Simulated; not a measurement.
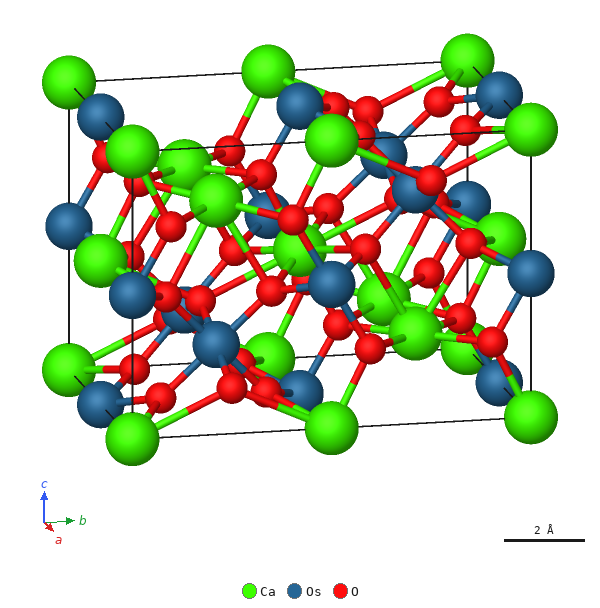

The starting structure (ball-and-stick view of the cell 2 times as large as that of the calculation, set on its symmetry axes, seen slightly off an axis).

# Run report: Ca$_{2}$Os$_{2}$O$_{7}$, geometry relaxation (part 1 of 3)

The run: geometry relaxation of Ca$_{2}$Os$_{2}$O$_{7}$ (Imma, 22 atoms in the cell). Method and program: DFT PBE+U, scalar-relativistic, plane waves, PAW, Ueff = 2 eV on Os d, spin-polarised.

The structure derives from an entry of the Crystallography Open Database. Figures and captions count atoms from 1; the log counts them from 0 in places.

### The input
```yaml
crystal:
  lattice:
    - [-3.6329389774, 5.122808584, 3.7192010046]
    - [3.6329389774, -5.122808584, 3.7192010046]
    - [3.6329389775, 5.122808584, -3.7192010046]
  atoms:
    - { symbol: Ca, position: [0.0, 0.0, 0.0] }
    - { symbol: Ca, position: [0.5, 0.0, 0.5] }
    - { symbol: Ca, position: [0.0, 0.0, 0.5] }
    - { symbol: Ca, position: [0.0, 0.5, 0.0] }
    - { symbol: Os, position: [0.5, 0.5, 0.5], spin: 0.24 }
    - { symbol: Os, position: [0.5, 0.0, 0.0], spin: 0.24 }
    - { symbol: Os, position: [0.5, 0.5, 0.0], spin: 1.37 }
    - { symbol: Os, position: [0.0, 0.5, 0.5], spin: 1.37 }
    - { symbol: O, position: [0.4079191801, 0.1579191801, 0.25] }
    - { symbol: O, position: [0.5920808199, 0.8420808199, 0.75] }
    - { symbol: O, position: [0.134431653, 0.7312337773, 0.4031978758] }
    - { symbol: O, position: [0.8280359016, 0.7312337773, 0.0968021242] }
    - { symbol: O, position: [0.865568347, 0.2687662227, 0.5968021242] }
    - { symbol: O, position: [0.1719640984, 0.2687662227, 0.9031978758] }
    - { symbol: O, position: [0.8181461644, 0.6424644089, 0.5887413029] }
    - { symbol: O, position: [0.553723106, 0.2294048614, 0.9112586971] }
    - { symbol: O, position: [0.1818538357, 0.7705951391, 0.8243182445] }
    - { symbol: O, position: [0.4462768946, 0.3575355913, 0.6756817555] }
    - { symbol: O, position: [0.1818538356, 0.3575355911, 0.4112586971] }
    - { symbol: O, position: [0.446276894, 0.7705951386, 0.0887413029] }
    - { symbol: O, position: [0.8181461643, 0.2294048609, 0.1756817555] }
    - { symbol: O, position: [0.5537231054, 0.6424644087, 0.3243182445] }
basis:
  ecutwfc: 420
  ecutrho_ratio: 4
kpoints:
  mp_grid: { grid: [4, 4, 4] }
hamiltonian:
  xc: pbe
  hubbard:
    sites:
      - { species: Os, l: d, u_eff: 2.0, starting_ns: start.occupation_matrices }
    ns_hold: { iters: 6 }
scf:
  occupations: { method: gaussian, width: 0.05 }
  lower_state_search: "off"
output:
  forces: true
  stress: true
  eigenvalues: true
  populations: true
magnetization:
  spin_polarized: true
relax:
  f_tol: 0.01
  max_steps: 40
  cell: { stress_tol: 0.1, fix: [volume] }
```

Run on 8 threads of Arm Neoverse N1, 90 GiB of memory available, shared host.

Launched with:
```bash
dft run input.yaml --threads 8 --pin off --max-ram 22528MiB --backend cpu --events-out ev --progress --plain --runs-dir out
```

### Output
```
Ca: projections on atomic orbitals take those of the free atom [Ne] 3s2 3p6 4s2, of charge +0.00 (hamiltonian.pseudopotentials.projection_atoms); the dataset's partial waves leave at most 2.9e-7 of an orbital's norm unspanned inside its sphere
Os: projections on atomic orbitals take those of the free atom [Kr 4d10 4f14] 5s2 5p6 5d6 6s2, of charge +0.00 (hamiltonian.pseudopotentials.projection_atoms); the dataset's partial waves leave at most 7.8e-5 of an orbital's norm unspanned inside its sphere
O: projections on atomic orbitals take those of the free atom [He] 2s2 2p4, of charge +0.00 (hamiltonian.pseudopotentials.projection_atoms); the dataset's partial waves leave at most 1.9e-8 of an orbital's norm unspanned inside its sphere
hamiltonian.hubbard.sites[].starting_ns: atoms 4, 5, 6, 7 take their starting occupation matrices from start.occupation_matrices, whose run converged (SHA-256 )
Engine: dft, aarch64-unknown-linux-gnu
Pseudopotentials: kind: paw
Pseudopotential: Ca, paw, valence charge 10, recommended cutoff 420 eV (normal), Ca.paw
Pseudopotential: Os, paw, valence charge 16, recommended cutoff 420 eV (normal), Os.paw
Pseudopotential: O, paw, valence charge 6, recommended cutoff 420 eV (normal), O.paw
Functional definition: PBE
  parameter kappa = 0.804
  parameter beta = 0.06672455060314922
  exchange = pbe_x(kappa = kappa, mu = beta*pi^2/3)
  correlation = pbe_c(beta = beta)
Crystal: 22 atoms, lattice volume = 276.870 Å³
Basis set: ecut = 420 eV, 5397 PW (Γ), exchange–correlation on 100×100×100 points (8 copies of the dense FFT grid, shifted against one another)
Bands: 118, of which v1, the nominal top of the filled ones, is band 94 counted from 1 (93 counted from 0)
Symmetry: 8 space group operations
Space group: Imma (ITA 74), of the structure as read, at distance tolerance 6.5e-5 Å
Magnetic group: BNS 74.554 (UNI 652), of the structure as read, at distance tolerance 6.5e-5 Å
k-points: 18 of 64
Non-local potential: Ca, projectors of the file, l = 0: 3, l = 1: 2, l = 2: 2
Non-local potential: Os, projectors of the file, l = 0: 3, l = 1: 2, l = 2: 2, l = 3: 1
Non-local potential: O, projectors of the file, l = 0: 2, l = 1: 2, l = 2: 1
PAW form: soft (Blöchl's): semilocal exchange-correlation on the pseudo side does not see the compensation charge
PAW one-centre angular grid: Ca, 110 points (default); XC on 64 Gauss nodes
PAW one-centre angular grid: Os, 590 points (default); XC on 64 Gauss nodes
PAW one-centre angular grid: O, 110 points (default); XC on 64 Gauss nodes
Initial density: superposition of atomic densities (chi_scale 0.1, normalization cell, long waves kept (reshape's long-wave potential 0.18 eV rms))
Starting moments: Σ|m| = 3.22 μB on 4 of 22 sites
Initial wavefunctions: pseudopotential atomic-orbital guess
Functional: x = pbe(κ = 0.804, μ = 0.2195149727645171), c = pbe(β = 0.06672455060314922)
SCF iter   1: F=—  HF=-60760.361596 eV  |F-HF|=—  |Δ(HF+E_count)|=         —  Δρ=5.50e-2 (↑5.49e-2 ↓5.50e-2)  dr2=8.85e1  dr2_m=9.94e-1  M=5.182 μB ∫|m|=5.638 μB  β_m=0.30  ethr=3.10e-3  ⟨swp⟩=11.7  Hψ=21354  notcnv=0  defer=32
preconditioner: auto → Kerker (q_TF=auto, 2.558 Å⁻¹)  [metal: Δε(μ)=0.007 eV  Ē_g=9.351 eV  σ=0.050 eV  W_gap=0.08  n_scr=64 (ndim 8)  ℏωp=24.9 eV  f_vac=0.000  D(μ)=11.19/eV (n_scr^D=92)]
spin=Collinear: Kerker preconditioning applied to the charge; magnetization (m = ρ↑ − ρ↓) channel mixes plain (no charge-response kernel on spin).
SCF iter   2: F=—  HF=-60753.024591 eV  |F-HF|=—  |Δ(HF+E_count)|=    7.34e0  Δρ=3.44e-2 (↑3.37e-2 ↓3.44e-2)  dr2=2.56e1  dr2_m=7.65e-1  M=5.702 μB ∫|m|=6.308 μB  β_m=1.00  ethr=3.10e-3  ⟨swp⟩=2.7  Hψ=7896  notcnv=0  defer=589
SCF iter   3: F=—  HF=-60749.493423 eV  |F-HF|=—  |Δ(HF+E_count)|=    3.53e0  Δρ=1.73e-2 (↑1.72e-2 ↓1.73e-2)  dr2=9.94e0  dr2_m=5.10e-2  M=6.107 μB ∫|m|=6.966 μB  β_m=1.00  ethr=3.10e-3  ⟨swp⟩=2.7  Hψ=7809  notcnv=0  defer=619
SCF iter   4: F=—  HF=-60747.330858 eV  |F-HF|=—  |Δ(HF+E_count)|=    2.16e0  Δρ=1.24e-2 (↑1.08e-2 ↓1.24e-2)  dr2=2.62e0  dr2_m=2.55e-2  M=6.286 μB ∫|m|=7.103 μB  β_m=0.30  ethr=3.10e-3  ⟨swp⟩=3.2  Hψ=8295  notcnv=0  defer=587
SCF iter   5: F=—  HF=-60746.776829 eV  |F-HF|=—  |Δ(HF+E_count)|=   5.54e-1  Δρ=9.35e-3 (↑9.35e-3 ↓7.54e-3)  dr2=1.07e0  dr2_m=1.63e-2  M=6.260 μB ∫|m|=7.135 μB  β_m=1.00  ethr=1.40e-3  ⟨swp⟩=2.7  Hψ=6317  notcnv=0  defer=582
SCF iter   6: F=—  HF=-60746.616951 eV  |F-HF|=—  |Δ(HF+E_count)|=   1.60e-1  Δρ=6.12e-3 (↑6.12e-3 ↓5.39e-3)  dr2=2.77e-1  dr2_m=8.93e-3  M=6.303 μB ∫|m|=7.142 μB  β_m=0.30  ethr=5.70e-4  ⟨swp⟩=2.5  Hψ=5328  notcnv=0  defer=573
SCF iter   7: F=—  HF=-60746.611209 eV  |F-HF|=—  |Δ(HF+E_count)|=   5.74e-3  Δρ=2.80e-3 (↑2.80e-3 ↓2.52e-3)  dr2=5.73e-2  dr2_m=7.33e-3  M=6.320 μB ∫|m|=7.142 μB  β_m=0.30  ethr=1.47e-4  ⟨swp⟩=2.5  Hψ=7358  notcnv=0  defer=568
Mixer restart at iter 7: flushing history
SCF iter   8: F=—  HF=-60746.629550 eV  |F-HF|=—  |Δ(HF+E_count)|=         —  Δρ=2.74e-3 (↑1.51e-3 ↓2.74e-3)  dr2=3.40e-2  dr2_m=6.10e-3  M=6.332 μB ∫|m|=7.147 μB  β_m=0.30  ethr=3.05e-5  ⟨swp⟩=2.0  Hψ=5524  notcnv=0  defer=568
SCF iter   9: F=—  HF=-60746.632683 eV  |F-HF|=—  |Δ(HF+E_count)|=   3.13e-3  Δρ=1.76e-3 (↑1.24e-3 ↓1.76e-3)  dr2=1.96e-2  dr2_m=3.37e-3  M=6.332 μB ∫|m|=7.151 μB  β_m=0.30  ethr=1.81e-5  ⟨swp⟩=1.3  Hψ=3802  notcnv=0  defer=568
SCF iter  10: F=—  HF=-60746.636375 eV  |F-HF|=—  |Δ(HF+E_count)|=   3.69e-3  Δρ=1.11e-3 (↑1.11e-3 ↓9.37e-4)  dr2=9.56e-3  dr2_m=2.00e-3  M=6.329 μB ∫|m|=7.151 μB  β_m=0.30  ethr=1.04e-5  ⟨swp⟩=1.6  Hψ=4266  notcnv=0  defer=568
SCF iter  11: F=—  HF=-60746.638652 eV  |F-HF|=—  |Δ(HF+E_count)|=   2.28e-3  Δρ=9.22e-4 (↑8.45e-4 ↓9.22e-4)  dr2=2.08e-3  dr2_m=1.66e-3  M=6.331 μB ∫|m|=7.149 μB  β_m=0.30  ethr=5.08e-6  ⟨swp⟩=2.0  Hψ=5187  notcnv=0  defer=568
Mixer restart at iter 11: flushing history
spin-set hold released at iteration 11 (site moments contracting): the magnetisation degrees of freedom join the quasi-Newton model from the next iteration; the mixer history was flushed
SCF iter  12: F=—  HF=-60746.639223 eV  |F-HF|=—  |Δ(HF+E_count)|=   5.71e-4  Δρ=7.13e-4 (↑6.67e-4 ↓7.13e-4)  dr2=1.47e-3  dr2_m=1.03e-3  M=6.333 μB ∫|m|=7.152 μB  β_m=0.65  ethr=1.10e-6  ⟨swp⟩=1.0  Hψ=3681  notcnv=0  defer=568
SCF iter  13: F=—  HF=-60746.640119 eV  |F-HF|=—  |Δ(HF+E_count)|=   8.96e-4  Δρ=2.19e-4 (↑1.19e-4 ↓2.19e-4)  dr2=3.39e-4  dr2_m=4.05e-5  M=6.342 μB ∫|m|=7.158 μB  β_m=0.80  ethr=7.81e-7  ⟨swp⟩=2.0  Hψ=6598  notcnv=0  defer=568
SCF iter  14: F=—  HF=-60746.640181 eV  |F-HF|=—  |Δ(HF+E_count)|=   6.20e-5  Δρ=1.31e-4 (↑1.09e-4 ↓1.31e-4)  dr2=1.68e-4  dr2_m=1.10e-5  M=6.345 μB ∫|m|=7.160 μB  β_m=0.85  ethr=1.81e-7  ⟨swp⟩=2.0  Hψ=5778  notcnv=0  defer=568
SCF iter  15: F=—  HF=-60746.640225 eV  |F-HF|=—  |Δ(HF+E_count)|=   4.41e-5  Δρ=8.63e-5 (↑4.97e-5 ↓8.63e-5)  dr2=2.15e-5  dr2_m=9.08e-6  M=6.348 μB ∫|m|=7.159 μB  β_m=0.92  ethr=8.93e-8  ⟨swp⟩=2.0  Hψ=6098  notcnv=0  defer=568
SCF iter  16: F=—  HF=-60746.639971 eV  |F-HF|=—  |Δ(HF+E_count)|=   2.54e-4  Δρ=4.41e-5 (↑4.17e-5 ↓4.41e-5)  dr2=7.51e-6  dr2_m=2.42e-6  M=6.350 μB ∫|m|=7.158 μB  β_m=0.96  ethr=1.14e-8  ⟨swp⟩=2.0  Hψ=7268  notcnv=0  defer=568
SCF iter  17: F=—  HF=-60746.639979 eV  |F-HF|=—  |Δ(HF+E_count)|=   7.94e-6  Δρ=4.02e-5 (↑2.91e-5 ↓4.02e-5)  dr2=9.83e-6  dr2_m=1.21e-6  M=6.350 μB ∫|m|=7.158 μB  β_m=0.98  ethr=4.00e-9  ⟨swp⟩=2.2  Hψ=6982  notcnv=0  defer=568
SCF iter  18: F=—  HF=-60746.639982 eV  |F-HF|=—  |Δ(HF+E_count)|=   3.47e-6  Δρ=1.94e-5 (↑1.31e-5 ↓1.94e-5)  dr2=2.43e-6  dr2_m=4.52e-7  M=6.351 μB ∫|m|=7.158 μB  β_m=0.99  ethr=4.00e-9  ⟨swp⟩=2.0  Hψ=6959  notcnv=0  defer=568
SCF iter  19: F=—  HF=-60746.639984 eV  |F-HF|=—  |Δ(HF+E_count)|=   2.00e-6  Δρ=9.21e-6 (↑9.21e-6 ↓8.02e-6)  dr2=7.50e-7  dr2_m=7.26e-8  M=6.351 μB ∫|m|=7.158 μB  β_m=0.91  ethr=1.29e-9  ⟨swp⟩=2.0  Hψ=7033  notcnv=0  defer=568
iter 20 did not close the SCF: its close was put off for a magnetic moment that had not settled (scf_convergence_deferred on its scf_iter line)
SCF iter  20: F=-60746.639984 eV  HF=-60746.639984 eV  |F-HF|=1.44e-8  |Δ(HF+E_count)|=   2.46e-7  Δρ=3.64e-6 (↑2.35e-6 ↓3.64e-6)  dr2=5.96e-8  dr2_m=1.51e-8  M=6.351 μB ∫|m|=7.158 μB  β_m=0.95  ethr=5.32e-11  ⟨swp⟩=12.5  Hψ=24838  notcnv=0
SCF iter  21: F=-60746.639984 eV  HF=-60746.639984 eV  |F-HF|=5.76e-9  |Δ(HF+E_count)|=   5.52e-8  Δρ=1.74e-6 (↑1.35e-6 ↓1.74e-6)  dr2=1.57e-8  dr2_m=3.37e-9  M=6.351 μB ∫|m|=7.158 μB  ethr=3.17e-11  ⟨swp⟩=1.3  Hψ=11438  notcnv=0
SCF 1 converged in 21 iterations: F = -60746.639984 eV  dr2 = 1.57e-8
  greatest PAW one-centre occupation: 1.000 electrons in one spin orbital (limit 2), on the Os atom at site 7 (counted from 0), in its partial waves of l = 0
relax step   1: F+E_penalty+E_count = -60746.63998438 eV  Δ(F+E_penalty+E_count) = +0.000e0 eV  max|allowed force component| = 2.357e-1 eV/Å  Δτ_max = 0.0000 Å  P = -1.218 GPa  Ω = 276.870 Å³  fix = [volume]  reactions: volume -1.218 GPa  (21 SCF iters, dr2 threshold 1.00e-7 eV, accepted)
Initial density: handed on by an earlier stage of this run
Starting moments: Σ|m| = 3.22 μB on 4 of 22 sites; this step starts from the density that it was given
Initial wavefunctions: those handed on with the density
iter 1 solved again at ethr=5.45e-6 eV; its pass at ethr=3.10e-3 eV (dr2=1.02e-2 eV) is discarded
SCF iter   1: F=—  HF=-60746.665912 eV  |F-HF|=—  |Δ(HF+E_count)|=         —  Δρ=1.56e-3 (↑1.56e-3 ↓1.14e-3)  dr2=1.00e-2  dr2_m=8.23e-4  M=6.344 μB ∫|m|=7.144 μB  β_m=0.30  ethr=5.45e-6  ⟨swp⟩=4.1  Hψ=17543  notcnv=0  defer=7
preconditioner: auto → Kerker (q_TF=auto, 2.558 Å⁻¹)  [metal: Δε(μ)=0.028 eV  Ē_g=13.530 eV  σ=0.050 eV  W_gap=0.30  n_scr=64 (ndim 8)  ℏωp=27.1 eV  f_vac=0.040  D(μ)=3.48/eV (n_scr^D=14)]
spin=Collinear: Kerker preconditioning applied to the charge; magnetization (m = ρ↑ − ρ↓) channel mixes plain (no charge-response kernel on spin).
SCF iter   2: F=—  HF=-60746.665036 eV  |F-HF|=—  |Δ(HF+E_count)|=   8.77e-4  Δρ=9.35e-4 (↑9.35e-4 ↓6.28e-4)  dr2=2.67e-3  dr2_m=4.77e-4  M=6.338 μB ∫|m|=7.134 μB  β_m=0.43  ethr=5.35e-6  ⟨swp⟩=2.5  Hψ=6396  notcnv=0  defer=3
SCF iter   3: F=—  HF=-60746.665152 eV  |F-HF|=—  |Δ(HF+E_count)|=   1.17e-4  Δρ=4.02e-4 (↑4.02e-4 ↓2.97e-4)  dr2=8.05e-4  dr2_m=1.21e-4  M=6.333 μB ∫|m|=7.127 μB  β_m=0.68  ethr=1.42e-6  ⟨swp⟩=2.3  Hψ=5996  notcnv=0  defer=3
SCF iter   4: F=—  HF=-60746.664887 eV  |F-HF|=—  |Δ(HF+E_count)|=   2.65e-4  Δρ=6.46e-5 (↑6.46e-5 ↓5.90e-5)  dr2=1.11e-4  dr2_m=9.57e-7  M=6.330 μB ∫|m|=7.123 μB  β_m=0.84  ethr=4.28e-7  ⟨swp⟩=2.0  Hψ=5643  notcnv=0  defer=3
SCF iter   5: F=—  HF=-60746.664869 eV  |F-HF|=—  |Δ(HF+E_count)|=   1.82e-5  Δρ=5.75e-5 (↑5.08e-5 ↓5.75e-5)  dr2=4.12e-5  dr2_m=4.37e-7  M=6.330 μB ∫|m|=7.122 μB  β_m=0.78  ethr=5.88e-8  ⟨swp⟩=2.0  Hψ=6038  notcnv=0  defer=3
SCF iter   6: F=—  HF=-60746.664863 eV  |F-HF|=—  |Δ(HF+E_count)|=   6.01e-6  Δρ=2.73e-5 (↑2.25e-5 ↓2.73e-5)  dr2=8.56e-6  dr2_m=3.43e-7  M=6.330 μB ∫|m|=7.122 μB  β_m=0.84  ethr=2.19e-8  ⟨swp⟩=2.0  Hψ=6324  notcnv=0  defer=3
SCF iter   7: F=—  HF=-60746.664863 eV  |F-HF|=—  |Δ(HF+E_count)|=   2.16e-8  Δρ=8.36e-6 (↑8.36e-6 ↓7.95e-6)  dr2=1.47e-6  dr2_m=1.81e-8  M=6.330 μB ∫|m|=7.123 μB  β_m=0.84  ethr=1.17e-9  ⟨swp⟩=9.7  Hψ=17725  notcnv=0
Mixer restart at iter 7: flushing history
SCF iter   8: F=—  HF=-60746.664878 eV  |F-HF|=—  |Δ(HF+E_count)|=         —  Δρ=9.84e-6 (↑8.00e-6 ↓9.84e-6)  dr2=1.48e-6  dr2_m=1.70e-8  M=6.330 μB ∫|m|=7.123 μB  β_m=0.84  ethr=7.80e-10  ⟨swp⟩=1.0  Hψ=4169  notcnv=0
SCF iter   9: F=—  HF=-60746.665295 eV  |F-HF|=—  |Δ(HF+E_count)|=   4.17e-4  Δρ=1.15e-4 (↑5.96e-5 ↓1.15e-4)  dr2=2.27e-5  dr2_m=1.34e-5  M=6.328 μB ∫|m|=7.116 μB  β_m=0.86  ethr=7.80e-10  ⟨swp⟩=5.1  Hψ=13451  notcnv=0
SCF iter  10: F=—  HF=-60746.665366 eV  |F-HF|=—  |Δ(HF+E_count)|=   7.18e-5  Δρ=5.59e-5 (↑5.01e-5 ↓5.59e-5)  dr2=8.44e-6  dr2_m=4.63e-6  M=6.326 μB ∫|m|=7.110 μB  β_m=0.96  ethr=7.80e-10  ⟨swp⟩=3.0  Hψ=8648  notcnv=0
SCF iter  11: F=—  HF=-60746.665381 eV  |F-HF|=—  |Δ(HF+E_count)|=   1.44e-5  Δρ=5.60e-5 (↑2.61e-5 ↓5.60e-5)  dr2=1.39e-5  dr2_m=2.14e-6  M=6.326 μB ∫|m|=7.107 μB  β_m=0.98  ethr=7.80e-10  ⟨swp⟩=2.1  Hψ=7601  notcnv=0
SCF iter  12: F=-60746.665383 eV  HF=-60746.665383 eV  |F-HF|=8.19e-7  |Δ(HF+E_count)|=   2.46e-6  Δρ=1.57e-5 (↑1.33e-5 ↓1.57e-5)  dr2=1.50e-6  dr2_m=2.11e-7  M=6.326 μB ∫|m|=7.105 μB  ethr=7.80e-10  ⟨swp⟩=2.3  Hψ=14150  notcnv=0
SCF 2 converged in 12 iterations: F = -60746.665383 eV  dr2 = 1.50e-6
relax step   2: F+E_penalty+E_count = -60746.66538254 eV  Δ(F+E_penalty+E_count) = -2.540e-2 eV  max|allowed force component| = 2.686e-2 eV/Å  Δτ_max = 0.0164 Å  P = -0.279 GPa  Ω = 276.870 Å³  energy of the carried Pulay correction = -5.210e-16 eV  fix = [volume]  reactions: volume -0.279 GPa  (12 SCF iters, dr2 threshold 2.20e-6 eV, accepted)
iter 1 solved again at ethr=5.86e-8 eV; its pass at ethr=3.10e-3 eV (dr2=1.10e-4 eV) is discarded
```

Time and hardware: the PBE+U fixed-volume relaxation behind this (22 atoms in its input) took 2.8 min of wall time on 8 threads of Arm Neoverse N1. The machine was shared, and the program was a development build.
